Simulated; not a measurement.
## V_S (site 2) (+1) in a 84-atom cell of SrAl2S4 (Cccm)

How does the lattice of SrAl2S4 (Cccm) respond to V_S (site 2) at charge +1, and which states lie at the filling edge? The model is a cell of 84 host atoms with 1 S taken out.

Calculated with an electronic-structure code; plane-wave PAW DFT, PBEsol; relaxation and single points of a defect supercell at fixed charge in a uniform background.

### Step 1. The starting structure

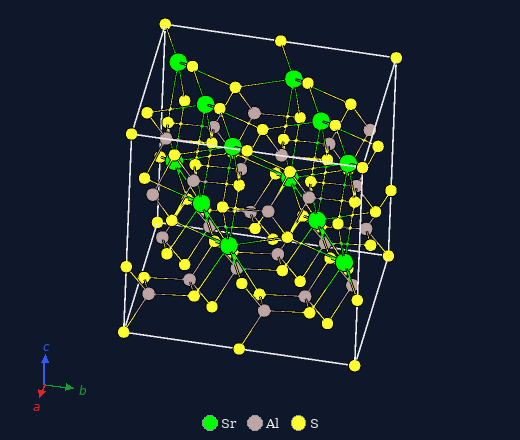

The cell as given, slightly off an axis (strontium green, aluminium light grey, sulfur yellow). Bonds to atoms that aren't drawn are left out. Some periodic images of atoms are drawn too.

The cell holds 83 atoms: 12 Sr, 24 Al and 47 S. Cell: a = 15.733 Å, b = 11.937 Å, c = 10.415 Å, α = 90.0°, β = 90.0°, γ = 78.5°. It derives from SrAl2S4 (space group Cccm). Nearest the centre at fractional (0.500, 0.250, 0.835): Al15 at 2.27 Å, Al21 at 2.27 Å, Sr10 at 3.11 Å, Sr9 at 3.11 Å, S69 at 3.44 Å, S75 at 3.45 Å, S77 at 3.45 Å, S46 at 3.75 Å. The cell carries charge +1.

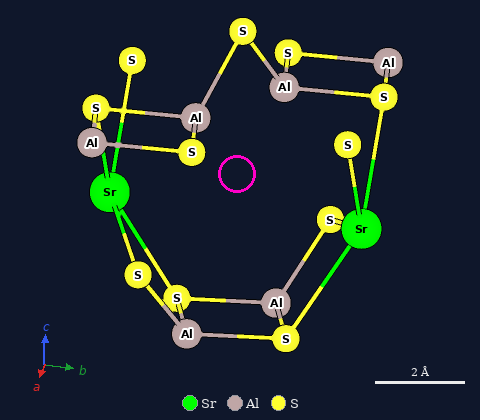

The atoms within 5 Å of the centre. A ring marks the centre wherever it is empty.

The host's dielectric constants go in as inputs: (5.15, 4.65, 4.64) for the electrons alone, (9.32, 8.46, 7.92) with the ions, from a response run on this crystal (DFPT, PBEsol) at that run's own cell.

The cell's shortest repeat is 10.4 Å.

The total moment is held at 1 μB.

### Step 2. Relaxation, PBEsol

Each atom starts 0.08 Å or so off its site in a random direction: a symmetric start keeps its symmetry, and would miss off-centre moves and Jahn–Teller distortions. Forces are taken at the zone centre alone. The cell holds 1 electron fewer than the neutral one, with a uniform background that keeps it neutral on the whole. The electron count is odd, so at least one spin is unpaired; this run locks the moment at 1 μB.

Input file qp1_M1.relax_smeared/input.yaml:

```yaml
crystal:
  lattice:
    - [11.83417126, 10.36681709, 0.0]
    - [-5.91708563, 10.36681709, 0.0]
    - [0.0, 0.0, 10.41477452]
  atoms:
    - { symbol: Sr, position: [0.16666667, 0.33333333, 0.25] }
    - { symbol: Sr, position: [0.16666667, 0.83333333, 0.25] }
    - { symbol: Sr, position: [0.5, 0.0, 0.25] }
    - { symbol: Sr, position: [0.5, 0.5, 0.25] }
    - { symbol: Sr, position: [0.83333333, 0.16666667, 0.25] }
    - { symbol: Sr, position: [0.83333333, 0.66666667, 0.25] }
    - { symbol: Sr, position: [0.16666667, 0.33333333, 0.75] }
    - { symbol: Sr, position: [0.16666667, 0.83333333, 0.75] }
    - { symbol: Sr, position: [0.5, 0.0, 0.75] }
    - { symbol: Sr, position: [0.5, 0.5, 0.75] }
    - { symbol: Sr, position: [0.83333333, 0.16666667, 0.75] }
    - { symbol: Sr, position: [0.83333333, 0.66666667, 0.75] }
    - { symbol: Al, position: [0.07987579, 0.15854729, 0.0] }
    - { symbol: Al, position: [0.07987579, 0.65854729, 0.0] }
    - { symbol: Al, position: [0.41320912, 0.32521395, 0.0] }
    - { symbol: Al, position: [0.41320912, 0.82521395, 0.0] }
    - { symbol: Al, position: [0.74654245, 0.49188062, 0.0] }
    - { symbol: Al, position: [0.74654245, 0.99188062, 0.0] }
    - { symbol: Al, position: [0.25345755, 0.00811938, 0.0] }
    - { symbol: Al, position: [0.25345755, 0.50811938, 0.0] }
    - { symbol: Al, position: [0.58679088, 0.17478605, 0.0] }
    - { symbol: Al, position: [0.58679088, 0.67478605, 0.0] }
    - { symbol: Al, position: [0.92012421, 0.34145271, 0.0] }
    - { symbol: Al, position: [0.92012421, 0.84145271, 0.0] }
    - { symbol: Al, position: [0.07907293, 0.15935015, 0.5] }
    - { symbol: Al, position: [0.07907293, 0.65935015, 0.5] }
    - { symbol: Al, position: [0.41240626, 0.32601681, 0.5] }
    - { symbol: Al, position: [0.41240626, 0.82601681, 0.5] }
    - { symbol: Al, position: [0.74573959, 0.49268348, 0.5] }
    - { symbol: Al, position: [0.74573959, 0.99268348, 0.5] }
    - { symbol: Al, position: [0.25426041, 0.00731652, 0.5] }
    - { symbol: Al, position: [0.25426041, 0.50731652, 0.5] }
    - { symbol: Al, position: [0.58759374, 0.17398319, 0.5] }
    - { symbol: Al, position: [0.58759374, 0.67398319, 0.5] }
    - { symbol: Al, position: [0.92092707, 0.34064985, 0.5] }
    - { symbol: Al, position: [0.92092707, 0.84064985, 0.5] }
    - { symbol: S, position: [0.06071144, 0.35399188, 0.0] }
    - { symbol: S, position: [0.06071144, 0.85399188, 0.0] }
    - { symbol: S, position: [0.39404478, 0.02065854, 0.0] }
    - { symbol: S, position: [0.39404478, 0.52065854, 0.0] }
    - { symbol: S, position: [0.72737811, 0.18732521, 0.0] }
    - { symbol: S, position: [0.72737811, 0.68732521, 0.0] }
    - { symbol: S, position: [0.27262189, 0.31267479, 0.0] }
    - { symbol: S, position: [0.27262189, 0.81267479, 0.0] }
    - { symbol: S, position: [0.60595522, 0.47934146, 0.0] }
    - { symbol: S, position: [0.60595522, 0.97934146, 0.0] }
    - { symbol: S, position: [0.93928856, 0.14600812, 0.0] }
    - { symbol: S, position: [0.93928856, 0.64600812, 0.0] }
    - { symbol: S, position: [0.21575744, 0.19894588, 0.5] }
    - { symbol: S, position: [0.21575744, 0.69894588, 0.5] }
    - { symbol: S, position: [0.54909077, 0.36561255, 0.5] }
    - { symbol: S, position: [0.54909077, 0.86561255, 0.5] }
    - { symbol: S, position: [0.8824241, 0.03227922, 0.5] }
    - { symbol: S, position: [0.8824241, 0.53227922, 0.5] }
    - { symbol: S, position: [0.1175759, 0.46772078, 0.5] }
    - { symbol: S, position: [0.1175759, 0.96772078, 0.5] }
    - { symbol: S, position: [0.45090923, 0.13438745, 0.5] }
    - { symbol: S, position: [0.45090923, 0.63438745, 0.5] }
    - { symbol: S, position: [0.78424256, 0.30105412, 0.5] }
    - { symbol: S, position: [0.78424256, 0.80105412, 0.5] }
    - { symbol: S, position: [0.0, 0.25, 0.33486192] }
    - { symbol: S, position: [0.0, 0.75, 0.33486192] }
    - { symbol: S, position: [0.33333333, 0.41666667, 0.33486192] }
    - { symbol: S, position: [0.33333333, 0.91666667, 0.33486192] }
    - { symbol: S, position: [0.66666667, 0.08333333, 0.33486192] }
    - { symbol: S, position: [0.66666667, 0.58333333, 0.33486192] }
    - { symbol: S, position: [0.16666667, 0.08333333, 0.16513808] }
    - { symbol: S, position: [0.16666667, 0.58333333, 0.16513808] }
    - { symbol: S, position: [0.5, 0.25, 0.16513808] }
    - { symbol: S, position: [0.5, 0.75, 0.16513808] }
    - { symbol: S, position: [0.83333333, 0.41666667, 0.16513808] }
    - { symbol: S, position: [0.83333333, 0.91666667, 0.16513808] }
    - { symbol: S, position: [0.0, 0.25, 0.66513808] }
    - { symbol: S, position: [0.0, 0.75, 0.66513808] }
    - { symbol: S, position: [0.33333333, 0.41666667, 0.66513808] }
    - { symbol: S, position: [0.33333333, 0.91666667, 0.66513808] }
    - { symbol: S, position: [0.66666667, 0.08333333, 0.66513808] }
    - { symbol: S, position: [0.66666667, 0.58333333, 0.66513808] }
    - { symbol: S, position: [0.16666667, 0.08333333, 0.83486192] }
    - { symbol: S, position: [0.16666667, 0.58333333, 0.83486192] }
    - { symbol: S, position: [0.5, 0.25, 0.83486192] }
    - { symbol: S, position: [0.5, 0.75, 0.83486192] }
    - { symbol: S, position: [0.83333333, 0.41666667, 0.83486192] }
    - { symbol: S, position: [0.83333333, 0.91666667, 0.83486192] }
  supercell: [1, 1, 1]
  defects: [{ vacancy: 80 }]
total_charge: 1
basis:
  ecutwfc: 420
  xc_grid: 2
hamiltonian:
  xc: pbesol
kpoints:
  mp_grid: { grid: [1, 1, 1] }
magnetization:
  spin_polarized: true
  initial_magnetization: 1
  spin_locking: { lock_magnetization: hard }
scf:
  occupations: { method: fermi_dirac, width: 0.01 }
  max_iter: 60
output:
  forces: true
  charged_corrections: { epsilon: [5.15, 4.65, 4.64], static_epsilon: [9.32, 8.46, 7.92] }
relax:
  f_tol: 0.01
  max_steps: 80
  random_displacement: { amplitude: 0.08, seed: 7 }
checkpoint:
  write: "../qp1_M1.relax_smeared.run"
  compress: false
  write_wavefunctions: true
  write_every: 100000
```

Command:

```bash
$ dft run input.yaml --threads 4 --pin off --max-ram 7536MiB --backend cpu --events-out ev --progress --plain --runs-dir out
```

Numbers of over 12 decimals in the logs are rounded to 6 here.

Log:

```text
[... repeated set-up lines and file paths are left out, and long positions are rounded to six places ...]
Engine: dft, aarch64-unknown-linux-gnu
Pseudopotentials: kind: paw
Pseudopotential: Sr, paw, valence charge 10, recommended cutoff 420 eV (normal), Sr.paw
Pseudopotential: Al, paw, valence charge 3, recommended cutoff 420 eV (normal), Al.paw
Pseudopotential: S, paw, valence charge 6, recommended cutoff 420 eV (normal), S.paw
Functional definition: PBEsol
  exchange = pbesol_x
  correlation = pbesol_c
Crystal: 83 atoms, lattice volume = 1916.569 Å³
Basis set: ecut = 420 eV, 37457 PW (Γ), exchange–correlation on 216×160×144 points (8 copies of the dense FFT grid, shifted against one another)
Bands: 320, of which v1, the nominal top of the filled ones, is band 237 counted from 1 (236 counted from 0)
Symmetry: 1 space group operations
k-points: 1
Non-local potential: Sr, projectors of the file, l = 0: 3, l = 1: 2, l = 2: 2
Non-local potential: Al, projectors of the file, l = 0: 2, l = 1: 2, l = 2: 1
Non-local potential: S, projectors of the file, l = 0: 2, l = 1: 2, l = 2: 2
PAW form: soft (Blöchl's): semilocal exchange-correlation on the pseudo side does not see the compensation charge
PAW frozen core: Sr, regenerated for the run's functional, and the local potential with it (the file was generated under x = pbe(κ = 0.804, μ = 0.219515), c = pbe(β = 0.066725))
PAW frozen core: Al, regenerated for the run's functional, and the local potential with it (the file was generated under x = pbe(κ = 0.804, μ = 0.219515), c = pbe(β = 0.066725))
PAW frozen core: S, regenerated for the run's functional, and the local potential with it (the file was generated under x = pbe(κ = 0.804, μ = 0.219515), c = pbe(β = 0.066725))
PAW one-centre angular grid: Sr, 110 points (default); XC on 64 Gauss nodes
PAW one-centre angular grid: Al, 110 points (default); XC on 64 Gauss nodes
PAW one-centre angular grid: S, 110 points (default); XC on 64 Gauss nodes
Initial density: superposition of atomic densities (chi_scale 0.1, normalization cell, long waves kept (reshape's long-wave potential 0.16 eV rms))
Starting moments: Σ|m| = 1 μB on 83 of 83 sites
Initial wavefunctions: pseudopotential atomic-orbital guess
Functional: x = pbesol(κ = 0.804, μ = 0.123457), c = pbesol(β = 0.046)
SCF iter   1: F=—  HF=-96225.993991 eV  |F-HF|=—  |Δ(HF+E_count)|=         —  Δρ=1.90e-2 (↑1.86e-2 ↓1.90e-2)  dr2=4.66e1  dr2_m=4.34e-2  M=1.000 μB ∫|m|=1.020 μB  β_m=0.30  ethr=3.10e-3  ⟨swp⟩=9.0  Hψ=3684  notcnv=0  defer=39
preconditioner: auto → Resta (q_TF=auto, 2.161 Å⁻¹)  ε∞=4.2  [insulator: Δε(μ)=1.083 eV  Ē_g=9.163 eV  σ=0.010 eV  W_gap=1.00  n_scr=328 (ndim 8)  ℏωp=16.5 eV  f_vac=0.000  D(μ)=0.00/eV (n_scr^D=0)  ε∞_Penn≈4.2]
spin=Collinear: Resta preconditioning applied to the charge; magnetization (m = ρ↑ − ρ↓) channel mixes plain (no charge-response kernel on spin).
SCF iter   2: F=—  HF=-96217.226880 eV  |F-HF|=—  |Δ(HF+E_count)|=    8.77e0  Δρ=1.36e-2 (↑1.33e-2 ↓1.36e-2)  dr2=2.42e1  dr2_m=2.50e-2  M=1.000 μB ∫|m|=1.023 μB  β_m=0.65  ethr=3.10e-3  ⟨swp⟩=4.0  Hψ=1196  notcnv=0  defer=156
SCF iter   3: F=—  HF=-96208.182392 eV  |F-HF|=—  |Δ(HF+E_count)|=    9.04e0  Δρ=2.27e-3 (↑2.27e-3 ↓2.27e-3)  dr2=4.61e-1  dr2_m=2.38e-4  M=1.000 μB ∫|m|=1.048 μB  β_m=0.82  ethr=3.10e-3  ⟨swp⟩=4.0  Hψ=987  notcnv=0  defer=156
SCF iter   4: F=—  HF=-96208.243209 eV  |F-HF|=—  |Δ(HF+E_count)|=   6.08e-2  Δρ=4.69e-4 (↑4.69e-4 ↓4.57e-4)  dr2=3.24e-2  dr2_m=1.64e-5  M=1.000 μB ∫|m|=1.056 μB  β_m=0.89  ethr=9.75e-5  ⟨swp⟩=3.5  Hψ=1007  notcnv=0  defer=156
SCF iter   5: F=—  HF=-96208.267485 eV  |F-HF|=—  |Δ(HF+E_count)|=   2.43e-2  Δρ=1.66e-4 (↑1.64e-4 ↓1.66e-4)  dr2=5.54e-3  dr2_m=1.91e-6  M=1.000 μB ∫|m|=1.053 μB  β_m=0.94  ethr=6.84e-6  ⟨swp⟩=4.0  Hψ=960  notcnv=0  defer=156
SCF iter   6: F=—  HF=-96208.276697 eV  |F-HF|=—  |Δ(HF+E_count)|=   9.21e-3  Δρ=6.70e-5 (↑6.65e-5 ↓6.70e-5)  dr2=9.60e-4  dr2_m=2.62e-7  M=1.000 μB ∫|m|=1.053 μB  β_m=0.97  ethr=1.17e-6  ⟨swp⟩=4.0  Hψ=839  notcnv=0  defer=156
SCF iter   7: F=—  HF=-96208.279657 eV  |F-HF|=—  |Δ(HF+E_count)|=   2.96e-3  Δρ=2.33e-5 (↑2.33e-5 ↓2.32e-5)  dr2=8.81e-5  dr2_m=6.60e-8  M=1.000 μB ∫|m|=1.053 μB  β_m=0.99  ethr=2.03e-7  ⟨swp⟩=3.0  Hψ=1106  notcnv=0  defer=156
SCF iter   8: F=—  HF=-96208.279833 eV  |F-HF|=—  |Δ(HF+E_count)|=   1.77e-4  Δρ=7.92e-6 (↑7.74e-6 ↓7.92e-6)  dr2=9.85e-6  dr2_m=3.97e-9  M=1.000 μB ∫|m|=1.053 μB  β_m=0.98  ethr=1.86e-8  ⟨swp⟩=2.0  Hψ=937  notcnv=0  defer=156
SCF iter   9: F=-96208.279845 eV  HF=-96208.279844 eV  |F-HF|=2.27e-7  |Δ(HF+E_count)|=   1.14e-5  Δρ=2.42e-6 (↑2.37e-6 ↓2.42e-6)  dr2=7.34e-7  dr2_m=4.80e-10  M=1.000 μB ∫|m|=1.053 μB  ethr=5.29e-10  ⟨swp⟩=4.0  Hψ=2041  notcnv=0
SCF 1 converged in 9 iterations: F = -96208.279845 eV  dr2 = 7.34e-7
  greatest PAW one-centre occupation: 0.986 electrons in one spin orbital (limit 2), on the Sr atom at site 8 (counted from 0), in its partial waves of l = 0
relax step   1: F+E_penalty+E_count = -96208.27984470 eV  Δ(F+E_penalty+E_count) = +0.000e0 eV  max|allowed force component| = 2.258e0 eV/Å  Δτ_max = 0.0000 Å  (9 SCF iters, dr2 threshold 2.50e-6 eV, accepted)
[... the SCF cycles and remarks between the steps are left out from here to the last step ...]
relax step   2: F+E_penalty+E_count = -96210.36198131 eV  Δ(F+E_penalty+E_count) = -2.082e0 eV  max|allowed force component| = 1.055e0 eV/Å  Δτ_max = 0.1949 Å  (6 SCF iters, dr2 threshold 1.00e-4 eV, accepted)
relax step   3: F+E_penalty+E_count = -96210.78061902 eV  Δ(F+E_penalty+E_count) = -4.186e-1 eV  max|allowed force component| = 1.563e-1 eV/Å  Δτ_max = 0.1927 Å  (6 SCF iters, dr2 threshold 6.96e-5 eV, accepted)
relax step   4: F+E_penalty+E_count = -96210.80512511 eV  Δ(F+E_penalty+E_count) = -2.451e-2 eV  max|allowed force component| = 7.289e-2 eV/Å  Δτ_max = 0.0775 Å  (6 SCF iters, dr2 threshold 1.53e-6 eV, accepted)
relax step   5: F+E_penalty+E_count = -96210.81038179 eV  Δ(F+E_penalty+E_count) = -5.257e-3 eV  max|allowed force component| = 1.537e-2 eV/Å  Δτ_max = 0.0199 Å  (6 SCF iters, dr2 threshold 3.32e-7 eV, accepted)
SCF iter   1: F=—  HF=-96210.809788 eV  |F-HF|=—  |Δ(HF+E_count)|=         —  Δρ=9.86e-5 (↑9.59e-5 ↓9.86e-5)  dr2=7.87e-4  dr2_m=3.13e-6  M=1.000 μB ∫|m|=1.047 μB  β_m=0.30  ethr=1.68e-6  ⟨swp⟩=6.5  Hψ=1568  notcnv=0  defer=157
SCF iter   2: F=—  HF=-96210.809699 eV  |F-HF|=—  |Δ(HF+E_count)|=   8.89e-5  Δρ=7.12e-5 (↑6.91e-5 ↓7.12e-5)  dr2=3.92e-4  dr2_m=1.79e-6  M=1.000 μB ∫|m|=1.047 μB  β_m=0.65  ethr=1.66e-7  ⟨swp⟩=1.0  Hψ=736  notcnv=0  defer=157
SCF iter   3: F=—  HF=-96210.809624 eV  |F-HF|=—  |Δ(HF+E_count)|=   7.55e-5  Δρ=1.10e-5 (↑1.07e-5 ↓1.10e-5)  dr2=7.02e-6  dr2_m=7.97e-8  M=1.000 μB ∫|m|=1.047 μB  β_m=0.70  ethr=8.29e-8  ⟨swp⟩=2.0  Hψ=930  notcnv=0  defer=157
SCF iter   4: F=—  HF=-96210.810899 eV  |F-HF|=—  |Δ(HF+E_count)|=   1.28e-3  Δρ=3.21e-6 (↑3.10e-6 ↓3.21e-6)  dr2=7.00e-7  dr2_m=1.35e-8  M=1.000 μB ∫|m|=1.047 μB  β_m=0.78  ethr=1.48e-9  ⟨swp⟩=2.0  Hψ=952  notcnv=0  defer=157
iter 5 did not close the SCF: its close was put off for a magnetic moment that had not settled (scf_convergence_deferred on its scf_iter line)
SCF iter   5: F=-96210.810899 eV  HF=-96210.810899 eV  |F-HF|=1.62e-8  |Δ(HF+E_count)|=   3.51e-7  Δρ=8.15e-7 (↑7.90e-7 ↓8.15e-7)  dr2=6.92e-8  dr2_m=9.96e-10  M=1.000 μB ∫|m|=1.047 μB  β_m=0.87  ethr=2.11e-11  ⟨swp⟩=4.5  Hψ=2023  notcnv=0
SCF iter   6: F=-96210.810899 eV  HF=-96210.810899 eV  |F-HF|=1.30e-9  |Δ(HF+E_count)|=   3.46e-8  Δρ=3.02e-7 (↑3.02e-7 ↓2.89e-7)  dr2=1.37e-8  dr2_m=7.99e-11  M=1.000 μB ∫|m|=1.047 μB  ethr=1.46e-11  ⟨swp⟩=2.0  Hψ=1826  notcnv=0
SCF 6 converged in 6 iterations: F = -96210.810899 eV  dr2 = 1.37e-8
relax step   6: F+E_penalty+E_count = -96210.81089941 eV  Δ(F+E_penalty+E_count) = -5.176e-4 eV  max|allowed force component| = 4.145e-3 eV/Å  Δτ_max = 0.0084 Å  (6 SCF iters, accepted)
NSCF: frozen V_eff on 1 k-points
the band table was solved once a step of the walk had ended and its energy, with any forces and stress, was formed, with the checks that follow a solve (3012 applications of the Hamiltonian). They found nothing against the state; [...]
SCF converged after 6 iterations
Stability checked in part: among states of this total moment the steps that led to this state did not find it unstable. No probe was made; neither looks for a lower state of another moment (fixed_total_moment; see scf.lower_state_search)
Magnetization: 1.0000 μB (237.0000 up, 236.0000 down)
Absolute magnetization: 1.0497 μB (∫|ρ↑−ρ↓|, with the PAW one-centre terms)
Spin contamination: 0.0029 ħ² per cell (⟨S²⟩ above its minimum at these occupations)
Per-site moments (μB) at R_I (Å): [(0.000753963, 1.263426), (3.390226954927945e-5, 1.264446), (0.000660918, 1.244749), [... 80 left out ...]
Free energy (F): -96210.810899 eV
Harris-Foulkes:  -96210.810899 eV  (|F-HF|=1.30e-9)
Internal energy: -96210.810899 eV  (E = F + TS)
E sigma→0 (E₀):  -96210.810899 eV
Fermi energy:    5.536625 (↑ 6.302877, ↓ 5.177186) eV
--- Per-component energies (eV) ---
  E_band       = -1511.365529
  E_kinetic    = 8556.004246
  E_local      = -15675.611326  (includes V_loc(G=0)·N_el)
  E_nonlocal   = 4022.247934
  E_hartree    = 4590.827771
  E_xc         = -7545.289202
  E_vxc        = -6773.121283  (∫ρ·V_xc dr)
  E_paw        = -70106.115189  (= ΣΔE_a)
  E_vpaw       = -822.540116  (= ΣTr[D̂ρ^β])
  E_aug_tail   = -0.000001  (compensation charges beyond the density's cutoff)
  E_ewald      = -20057.858256
  E_core_change = 4.983123  (= ΣΔE_core)
  E_smearing   = -0.000000  (= −TS)
  E_closure    = -0.000000  (closes the sum)
  E_deformation_potential = 12.167434  (in the stress; not in F)
  Σ components = -96210.810899   (vs F -96210.810899, Δ=0.00e0)
--- Forces (eV/Å), atoms counted from 1 ---
  atom   1  Sr     0.00001351    -0.00123927    -0.00165686
  atom   2  Sr     0.00206566    -0.00015630     0.00158031
  [... 6 atoms left out ...]
  atom   9  Sr     0.00014682     0.00246344    -0.00297791
  atom  10  Sr    -0.00054833    -0.00142413    -0.00308237
  [... 4 atoms left out ...]
  atom  15  Al     0.00102822     0.00265091    -0.00230988
  [... 5 atoms left out ...]
  atom  21  Al    -0.00131467    -0.00185434    -0.00208818
  [... 5 atoms left out ...]
  atom  27  Al    -0.00168511     0.00126042    -0.00115517
  [... 12 atoms left out ...]
  atom  40  S     -0.00168305    -0.00237377     0.00089319
  [... 5 atoms left out ...]
  atom  46  S      0.00145678     0.00187239     0.00085617
  [... 22 atoms left out ...]
  atom  69  S     -0.00087505     0.00037898     0.00189402
  [... 5 atoms left out ...]
  atom  75  S      0.00093892     0.00122253    -0.00053763
  [... 1 atom left out ...]
  atom  77  S     -0.00095866    -0.00055722    -0.00073174
  [... 6 atoms left out ...]
  max |Σ_I F_I| component: 2.32e-5 eV/Å
--- Charged-cell corrections in eV (Makov–Payne, q = +1.000 e, ε = [9.320, 8.460, 7.920]) ---
  F (periodic)     = -96210.810899  (uncorrected; the corrections below are reported, never added to it)
  E_corr1          = +0.186957  (monopole, q²α_M/2ε̄L, of the cell on which ε is isotropic)
  F Makov-Payne    = -96210.623943  (F + E_corr1; no measured alignment; for a localised charge, not one spread in a band: unchecked)
  no potential alignment in this run, which stands beside a crystal: run the host's input off dft write-host-input, and read the two finished runs by dft place-levels (neither reads a slab, a wire or a sheet, whose cell leaves a vacuum)
--- Band table (eV) ---
  k-point 0 ↑: bands = ["-29.3343", "-29.3339", "-29.2241", "-29.2235", [... 312 left out ...] "10.6324", "10.6566", "10.6638", "10.6928"]
  k-point 0 ↓: bands = ["-29.3319", "-29.3314", "-29.2238", "-29.2232", [... 312 left out ...] "10.6594", "10.6632", "10.6773", "10.7042"]
--- Relaxed structure (6 steps of the walk, 6 accepted, 0 SCFs on fresh bases) ---
  F+E_penalty+E_count = -96210.81089941 eV   max|allowed force component| = 4.145e-3 eV/Å
  atoms:
    - { symbol: Sr, position: [0.165696, 0.333103, 0.250695] }
    - { symbol: Sr, position: [0.166269, 0.833265, 0.249319] }
    [... 6 atoms left out ...]
    - { symbol: Sr, position: [0.502662, -0.011618, 0.745988] }
    - { symbol: Sr, position: [0.497384, 0.510587, 0.745972] }
    [... 4 atoms left out ...]
    - { symbol: Al, position: [0.412703, 0.324490, 0.013955] }
    [... 5 atoms left out ...]
    - { symbol: Al, position: [0.587344, 0.174390, 0.013889] }
    [... 5 atoms left out ...]
    - { symbol: Al, position: [0.412564, 0.325657, 0.501300] }
    [... 12 atoms left out ...]
    - { symbol: S, position: [0.396710, 0.516486, -0.002508] }
    [... 5 atoms left out ...]
    - { symbol: S, position: [0.603380, 0.982391, -0.002520] }
    [... 22 atoms left out ...]
    - { symbol: S, position: [0.500055, 0.249443, 0.175656] }
    [... 5 atoms left out ...]
    - { symbol: S, position: [0.335342, 0.415084, 0.668085] }
    [... 1 atom left out ...]
    - { symbol: S, position: [0.664740, 0.083824, 0.668111] }
    [... 6 atoms left out ...]
```

Elapsed: 2.8 min, on 4 threads of Arm Neoverse V1, shared host; peak memory 3.4 GiB; 11 min of CPU time.

(Part 1 of 2 ends here.)

[Logs are printed without paths, hosts, clocks, repeated set-up lines and the standing remarks that a program may print on its own settings, such as how far it seeks lower states.]

[Hosts, paths, dates, database ids (printed as entryN), source tags and the programs' standing remarks are cut or masked in the printed files.]

[A defect's name tells the site on which it was built; relaxed atoms can leave that site.]

[For some hosts the program warned that the k-mesh of the response run may be too coarse for force constants and the static dielectric constant; such warnings are not shown here.]
